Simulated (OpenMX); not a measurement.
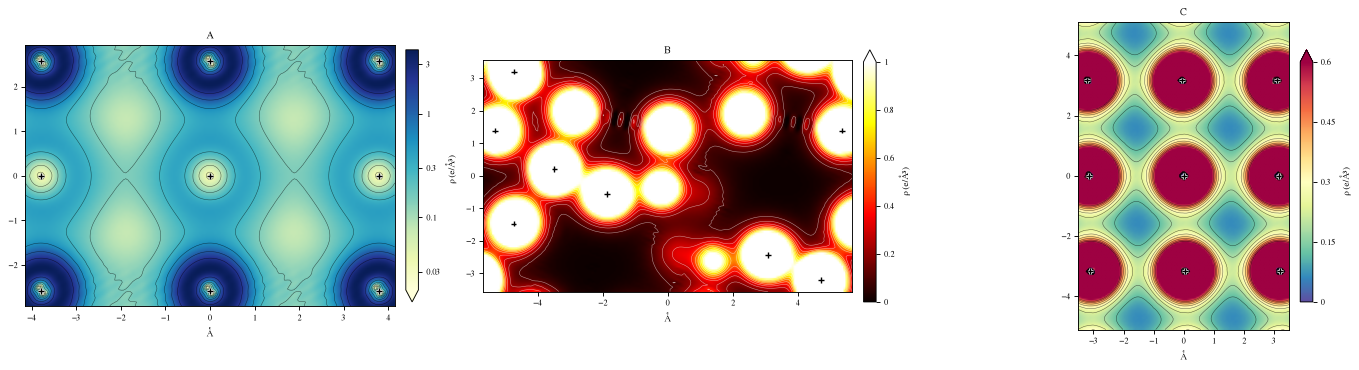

The valence electron density of 3 systems, each on a plane through atoms (crosses mark nuclei in the plane).

Computed with Kohn-Sham DFT of a periodic cell, PBE, OpenMX 2013 PBE set (OpenMX).

System 1: TiO$_{2}$, the (111) plane of the conventional cell. Space group P1; a structure from a database of computed crystals, not necessarily the ambient phase; changed on purpose from its base cell (atoms moved at random by about 0.05 A); not relaxed (largest force 2.0 eV/Å).

```xyz
12
Lattice="-2.9482 0.0000 0.0000 1.4741 -4.7965 0.0000 0.0000 0.0000 10.2352" Properties=species:S:1:pos:R:3 pbc="T T T"
Ti   -1.4751   -3.5160    5.9684
Ti    0.0028   -1.3063    4.2603
Ti   -1.4775   -3.5671    9.3765
Ti   -0.0004   -1.2284    0.8476
O    -0.0113   -4.7536    5.0610
O    -0.0002   -4.7550    0.0230
O    -1.4089   -4.1111    7.6795
O    -0.0215   -0.6437    2.5618
O    -1.4530   -2.4187    1.0268
O     0.0099   -2.3564    9.1664
O     0.0034   -2.3484    6.1720
O    -1.4297   -2.4628    4.0871
```

System 2: GeW, the (100) plane of the conventional cell. Space group I4/mmm; a generated structure, not necessarily the stable one; computed pressure about −9 GPa in this cell.

System 3: Sb, the (001) plane of the conventional cell. Space group P-1; a structure from a database of computed crystals, not necessarily the ambient phase; changed on purpose from its base cell (cell strained at random at fixed volume); computed pressure about 4 GPa in this cell.

```
Sb
1.0
     0.02671    3.15120    0.02089
    -3.17128   -0.02671    0.00615
     1.56699   -1.54428    2.68478
Sb
1
Cartesian
  0.0000 0.0000 0.0000
```

**Which map belongs to which system?**

Panel A is system 2, GeW: the plane holds Ge and W. Ge–W (2.58 Å): the density is about 0.41 e/Å³ at the midpoint. Panel B is system 1, TiO$_{2}$: the plane holds Ti and O. Ti–O (1.78 Å): the density is about 1 e/Å³ at the midpoint. Panel C is system 3, Sb: the plane holds Sb. Sb–Sb (3.17 Å): ρ at the midpoint is about 0.21 e/Å³.

Wall time of the runs: PBE band structure (2 atoms), 4.3 min; PBE single point (2 runs), 68 s to 9.7 min each. They ran on one thread of various Arm Neoverse and Intel Xeon processors. Launch command of the longest: `openmx TiO2.dat -nt 1 > TiO2.std`. Each time covers all that its run computed. The hosts were shared, so the times are rough.
